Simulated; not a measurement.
**Ti: geometry relaxation (part 1 of 2)**

System: Ti (slab, 3 atoms in the cell).
Method: DFT, PBE, plane waves, PAW, PAW set soft_1, no spin polarisation.

The structure derives from an entry of the Crystallography Open Database. The input holds or restrains some coordinates. Forces given for the steps count only the free coordinates.

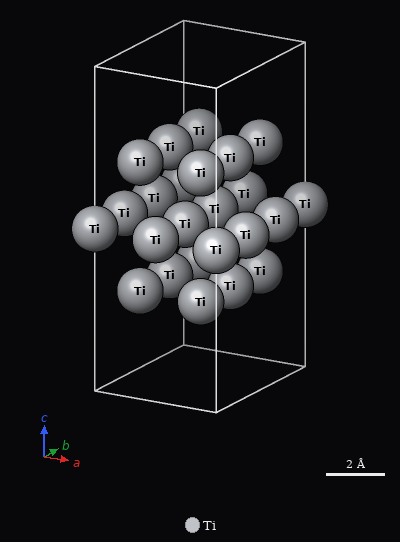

Figure 1. The structure as given in the input (spheres-only view of the 2 × 3 repeat of the cell, with the vacuum cut short, seen slightly off an axis). An atom can appear more than once, as a periodic image.

**The input**
```yaml
crystal:
  lattice:
    - [2.8192036113, 0.0, 0.0]
    - [-0.9397345371, 2.6579706548, 0.0]
    - [0.0, 0.0, 18.6037402192]
  atoms:
    - { symbol: Ti, position: [0.5, 0.5, 0.3762684233] }
    - { symbol: Ti, position: [0.0, 0.0, 0.5] }
    - { symbol: Ti, position: [0.5, 0.5, 0.6237315767] }
kpoints:
  mp_grid: { grid: [11, 11, 1] }
hamiltonian:
  xc: pbe
  pseudopotentials: { kind: paw, paw: { folder: soft_1 } }
scf:
  occupations: { method: gaussian, width: 0.1 }
output:
  forces: true
  eigenvalues: true
relax:
  adjacent_minimum: "off"
  f_tol: 0.1
  max_steps: 50
  constraints: [{ sites: [0] }]
  max_displacement: 0.1
efield:
  axis: 3
  dipole_correction: true
  ramp_width: 0.04
```

Run on 1 thread of Arm Neoverse V2, 24 GiB of memory available, shared host.

Launched with:
```bash
dft run input.yaml --threads 1 --pin off --max-ram 3072MiB --backend cpu --events-out ev --progress --plain --runs-dir out
```

**Output**
```
Engine: dft, aarch64-unknown-linux-gnu
Pseudopotentials: kind: paw
Pseudopotential: Ti, paw, valence charge 12, recommended cutoff 420 eV (normal), [file]
Functional definition: PBE
  parameter kappa = 0.804
  parameter beta = 0.06672455060314922
  exchange = pbe_x(kappa = kappa, mu = beta*pi^2/3)
  correlation = pbe_c(beta = beta)
Crystal: 3 atoms, lattice volume = 139.405 Å³
Basis set: ecut = 420 eV, 2729 PW (Γ), exchange–correlation on 40×40×250 points (8 copies of the dense FFT grid, shifted against one another)
Bands: 22, of which v1, the nominal top of the filled ones, is band 18 counted from 1 (17 counted from 0)
Symmetry: 4 space group operations
k-points: 36 of 121
Non-local potential: Ti, projectors of the file, l = 0: 3, l = 1: 2, l = 2: 3, l = 3: 1
PAW form: soft (Blöchl's): semilocal exchange-correlation on the pseudo side does not see the compensation charge
PAW one-centre angular grid: Ti, 590 points (default); XC on 64 Gauss nodes
Initial density: superposition of atomic densities (neutral atoms: chi_scale 0, normalization atom)
Initial wavefunctions: pseudopotential atomic-orbital guess
Functional: x = pbe(κ = 0.804, μ = 0.2195149727645171), c = pbe(β = 0.06672455060314922)
SCF iter   1: F=—  HF=-7500.496417 eV  |F-HF|=—  |Δ(HF+E_count)|=         —  Δρ=5.96e-2  dr2=4.30e1  ethr=3.10e-3  p=0.000 e·Å  D=1.69e-14 V/Å  ΔV_dip=-0.00 eV  dr2_dipole=3.61e-8  V_vac-E_F(+/−)=8.00/8.00 eV  ⟨swp⟩=7.5  Hψ=3769  notcnv=0
efield: sawtooth ramp at fractional position 0.9800 (placed from the atoms, in the widest stretch of the axis that holds none; the zero of the levels goes with the place), width 0.0400; the density the first Hamiltonian is built on has a dipole p = 0.000 e·Å; the dipole correction subtracts the counter field D = 1.69e-14 V/Å, which shifts the + side's vacuum level by -0.00 eV against the − side's; the planar-averaged density in the ramp window peaks in size at 1.2e-6 e/Å³
preconditioner: auto → LDOS  [metal: Δε(μ)=0.005 eV  Ē_g=2.787 eV  σ=0.100 eV  W_gap=0.03  n_scr=12 (ndim 8)  ℏωp=10.9 eV  f_vac=0.509  D(μ)=3.17/eV (n_scr^D=12)  β→1.0]
SCF iter   2: F=—  HF=-7503.590993 eV  |F-HF|=—  |Δ(HF+E_count)|=    3.09e0  Δρ=7.66e-2  dr2=1.31e2  ethr=3.10e-3  p=0.001 e·Å  D=7.46e-4 V/Å  ΔV_dip=-0.01 eV  dr2_dipole=1.09e-3  V_vac-E_F(+/−)=-0.34/-0.33 eV  ⟨swp⟩=7.8  Hψ=3666  notcnv=0  recentre
SCF iter   3: F=—  HF=-7497.341911 eV  |F-HF|=—  |Δ(HF+E_count)|=    6.25e0  Δρ=2.18e-2  dr2=7.15e0  ethr=3.10e-3  p=0.000 e·Å  D=3.07e-4 V/Å  ΔV_dip=-0.01 eV  dr2_dipole=5.45e-6  V_vac-E_F(+/−)=5.66/5.67 eV  ⟨swp⟩=6.3  Hψ=2988  notcnv=0
SCF iter   4: F=—  HF=-7497.023635 eV  |F-HF|=—  |Δ(HF+E_count)|=   3.18e-1  Δρ=1.24e-2  dr2=9.86e-1  ethr=3.10e-3  p=-0.000 e·Å  D=-4.95e-4 V/Å  ΔV_dip=0.01 eV  dr2_dipole=1.93e-5  V_vac-E_F(+/−)=5.48/5.49 eV  ⟨swp⟩=3.6  Hψ=1615  notcnv=0  defer=1
SCF iter   5: F=—  HF=-7496.986200 eV  |F-HF|=—  |Δ(HF+E_count)|=   3.74e-2  Δρ=4.05e-3  dr2=1.02e-1  ethr=2.74e-3  p=-0.000 e·Å  D=-1.45e-4 V/Å  ΔV_dip=0.00 eV  dr2_dipole=8.36e-8  V_vac-E_F(+/−)=4.99/4.99 eV  ⟨swp⟩=2.1  Hψ=1033  notcnv=0
SCF iter   6: F=—  HF=-7496.985682 eV  |F-HF|=—  |Δ(HF+E_count)|=   5.18e-4  Δρ=1.65e-3  dr2=5.06e-2  ethr=2.83e-4  p=-0.000 e·Å  D=-6.85e-6 V/Å  ΔV_dip=0.00 eV  dr2_dipole=2.43e-6  V_vac-E_F(+/−)=4.60/4.60 eV  ⟨swp⟩=2.0  Hψ=1066  notcnv=0
SCF iter   7: F=—  HF=-7496.983688 eV  |F-HF|=—  |Δ(HF+E_count)|=   1.99e-3  Δρ=8.27e-4  dr2=1.65e-2  ethr=1.41e-4  p=-0.000 e·Å  D=-2.90e-5 V/Å  ΔV_dip=0.00 eV  dr2_dipole=1.95e-9  V_vac-E_F(+/−)=4.60/4.61 eV  ⟨swp⟩=1.2  Hψ=800  notcnv=0
SCF iter   8: F=—  HF=-7496.982876 eV  |F-HF|=—  |Δ(HF+E_count)|=   8.12e-4  Δρ=3.34e-4  dr2=1.22e-3  ethr=4.57e-5  p=-0.000 e·Å  D=-6.08e-5 V/Å  ΔV_dip=0.00 eV  dr2_dipole=1.38e-7  V_vac-E_F(+/−)=4.54/4.55 eV  ⟨swp⟩=1.4  Hψ=814  notcnv=0
SCF iter   9: F=—  HF=-7496.982856 eV  |F-HF|=—  |Δ(HF+E_count)|=   2.02e-5  Δρ=3.63e-4  dr2=7.85e-4  ethr=3.40e-6  p=-0.000 e·Å  D=-3.92e-5 V/Å  ΔV_dip=0.00 eV  dr2_dipole=3.64e-9  V_vac-E_F(+/−)=4.47/4.47 eV  ⟨swp⟩=2.3  Hψ=984  notcnv=0
SCF iter  10: F=—  HF=-7496.983013 eV  |F-HF|=—  |Δ(HF+E_count)|=   1.57e-4  Δρ=9.03e-5  dr2=7.35e-5  ethr=2.18e-6  p=-0.000 e·Å  D=-6.29e-7 V/Å  ΔV_dip=0.00 eV  dr2_dipole=6.23e-9  V_vac-E_F(+/−)=4.37/4.37 eV  ⟨swp⟩=2.0  Hψ=918  notcnv=0
SCF iter  11: F=-7496.983009 eV  HF=-7496.983011 eV  |F-HF|=2.44e-6  |Δ(HF+E_count)|=   1.43e-6  Δρ=1.91e-5  dr2=3.57e-6  ethr=2.04e-7  p=0.000 e·Å  D=2.70e-6 V/Å  ΔV_dip=-0.00 eV  dr2_dipole=2.75e-10  V_vac-E_F(+/−)=4.36/4.36 eV  ⟨swp⟩=10.8  Hψ=4114  notcnv=0
SCF 1 converged in 11 iterations: F = -7496.983009 eV  dr2 = 3.57e-6
  greatest PAW one-centre occupation: 0.999 electrons in one spin orbital (limit 2), on the Ti atom at site 1 (counted from 0), in its partial waves of l = 0
relax step   1: F+E_penalty+E_count = -7496.98300870 eV  Δ(F+E_penalty+E_count) = +0.000e0 eV  max|allowed force component| = 4.000e-1 eV/Å  Δτ_max = 0.0000 Å  (11 SCF iters, dr2 threshold 1.00e-4 eV, accepted)
Initial density: handed on by an earlier stage of this run
Initial wavefunctions: those handed on with the density
SCF iter   1: F=—  HF=-7497.058686 eV  |F-HF|=—  |Δ(HF+E_count)|=         —  Δρ=1.24e-2  dr2=2.25e0  ethr=3.10e-3  p=0.000 e·Å  D=2.68e-6 V/Å  ΔV_dip=-0.00 eV  dr2_dipole=6.82e-1  V_vac-E_F(+/−)=4.40/4.40 eV  ⟨swp⟩=3.4  Hψ=2101  notcnv=0
efield: sawtooth ramp at fractional position 0.9800 (handed on by an earlier solve), width 0.0400; the density the first Hamiltonian is built on has a dipole p = 0.000 e·Å; the dipole correction subtracts the counter field D = 2.68e-6 V/Å, which shifts the + side's vacuum level by -0.00 eV against the − side's; the planar-averaged density in the ramp window peaks in size at 5.9e-6 e/Å³
preconditioner: auto → LDOS  [metal: Δε(μ)=0.003 eV  Ē_g=2.055 eV  σ=0.100 eV  W_gap=0.02  n_scr=12 (ndim 8)  ℏωp=10.9 eV  f_vac=0.531  D(μ)=7.43/eV (n_scr^D=80)  β→1.0]
SCF iter   2: F=—  HF=-7497.027632 eV  |F-HF|=—  |Δ(HF+E_count)|=   3.11e-2  Δρ=5.76e-3  dr2=5.15e-1  ethr=3.10e-3  p=0.012 e·Å  D=1.58e-2 V/Å  ΔV_dip=-0.29 eV  dr2_dipole=2.62e-1  V_vac-E_F(+/−)=4.10/4.39 eV  ⟨swp⟩=2.0  Hψ=1174  notcnv=0
SCF iter   3: F=—  HF=-7497.015260 eV  |F-HF|=—  |Δ(HF+E_count)|=   1.24e-2  Δρ=1.48e-3  dr2=8.38e-3  ethr=1.43e-3  p=0.003 e·Å  D=4.03e-3 V/Å  ΔV_dip=-0.07 eV  dr2_dipole=2.15e-4  V_vac-E_F(+/−)=4.29/4.37 eV  ⟨swp⟩=2.0  Hψ=885  notcnv=0
SCF iter   4: F=—  HF=-7497.015509 eV  |F-HF|=—  |Δ(HF+E_count)|=   2.49e-4  Δρ=6.38e-4  dr2=1.58e-3  ethr=2.33e-5  p=0.001 e·Å  D=1.56e-3 V/Å  ΔV_dip=-0.03 eV  dr2_dipole=3.55e-8  V_vac-E_F(+/−)=4.33/4.36 eV  ⟨swp⟩=2.0  Hψ=1024  notcnv=0
SCF iter   5: F=—  HF=-7497.015408 eV  |F-HF|=—  |Δ(HF+E_count)|=   1.01e-4  Δρ=2.10e-4  dr2=5.41e-4  ethr=4.40e-6  p=0.000 e·Å  D=1.64e-4 V/Å  ΔV_dip=-0.00 eV  dr2_dipole=2.38e-4  V_vac-E_F(+/−)=4.35/4.35 eV  ⟨swp⟩=2.1  Hψ=1050  notcnv=0
SCF iter   6: F=—  HF=-7497.015414 eV  |F-HF|=—  |Δ(HF+E_count)|=   6.10e-6  Δρ=5.88e-5  dr2=1.46e-5  ethr=1.50e-6  p=-0.000 e·Å  D=-1.39e-5 V/Å  ΔV_dip=0.00 eV  dr2_dipole=4.48e-6  V_vac-E_F(+/−)=4.35/4.35 eV  ⟨swp⟩=1.1  Hψ=796  notcnv=0
SCF iter   7: F=—  HF=-7497.015414 eV  |F-HF|=—  |Δ(HF+E_count)|=   1.68e-7  Δρ=2.80e-5  dr2=1.18e-5  ethr=4.06e-8  p=-0.000 e·Å  D=-4.93e-4 V/Å  ΔV_dip=0.01 eV  dr2_dipole=5.98e-6  V_vac-E_F(+/−)=4.36/4.35 eV  ⟨swp⟩=2.1  Hψ=1036  notcnv=0
SCF iter   8: F=—  HF=-7497.015414 eV  |F-HF|=—  |Δ(HF+E_count)|=   3.15e-7  Δρ=1.63e-5  dr2=9.73e-7  ethr=3.27e-8  p=-0.001 e·Å  D=-8.07e-4 V/Å  ΔV_dip=0.02 eV  dr2_dipole=1.08e-7  V_vac-E_F(+/−)=4.36/4.35 eV  ⟨swp⟩=1.4  Hψ=805  notcnv=0
SCF iter   9: F=—  HF=-7497.015414 eV  |F-HF|=—  |Δ(HF+E_count)|=   1.36e-9  Δρ=6.38e-6  dr2=8.50e-7  ethr=2.70e-9  p=-0.001 e·Å  D=-9.45e-4 V/Å  ΔV_dip=0.02 eV  dr2_dipole=5.03e-7  V_vac-E_F(+/−)=4.36/4.35 eV  ⟨swp⟩=2.5  Hψ=1132  notcnv=0
iter 10 did not close the SCF: its close was put off until two iterations running show no level that it waits for move by more than its bar (scf_convergence_deferred on its scf_iter line)
SCF iter  10: F=-7497.015414 eV  HF=-7497.015414 eV  |F-HF|=2.77e-8  |Δ(HF+E_count)|=   8.45e-9  Δρ=2.84e-6  dr2=2.87e-8  ethr=2.78e-10  p=-0.001 e·Å  D=-9.50e-4 V/Å  ΔV_dip=0.02 eV  dr2_dipole=6.79e-9  V_vac-E_F(+/−)=4.36/4.35 eV  ⟨swp⟩=6.1  Hψ=3574  notcnv=0
iter 11 did not close the SCF: its close was put off until two iterations running show no level that it waits for move by more than its bar (scf_convergence_deferred on its scf_iter line)
SCF iter  11: F=-7497.015414 eV  HF=-7497.015414 eV  |F-HF|=2.77e-9  |Δ(HF+E_count)|=   1.63e-9  Δρ=1.09e-6  dr2=3.93e-9  ethr=7.96e-11  p=-0.001 e·Å  D=-9.54e-4 V/Å  ΔV_dip=0.02 eV  dr2_dipole=1.27e-9  V_vac-E_F(+/−)=4.36/4.35 eV  ⟨swp⟩=2.4  Hψ=2521  notcnv=0
SCF iter  12: F=-7497.015414 eV  HF=-7497.015414 eV  |F-HF|=8.71e-10  |Δ(HF+E_count)|=   2.49e-9  Δρ=2.26e-7  dr2=6.82e-11  ethr=1.09e-11  p=-0.001 e·Å  D=-9.55e-4 V/Å  ΔV_dip=0.02 eV  dr2_dipole=8.63e-12  V_vac-E_F(+/−)=4.36/4.35 eV  ⟨swp⟩=2.1  Hψ=1932  notcnv=0
SCF 2 converged in 12 iterations: F = -7497.015414 eV  dr2 = 6.82e-11
relax step   2: F+E_penalty+E_count = -7497.01541423 eV  Δ(F+E_penalty+E_count) = -3.241e-2 eV  max|allowed force component| = 2.412e-1 eV/Å  Δτ_max = 0.0975 Å  (12 SCF iters, accepted)
```
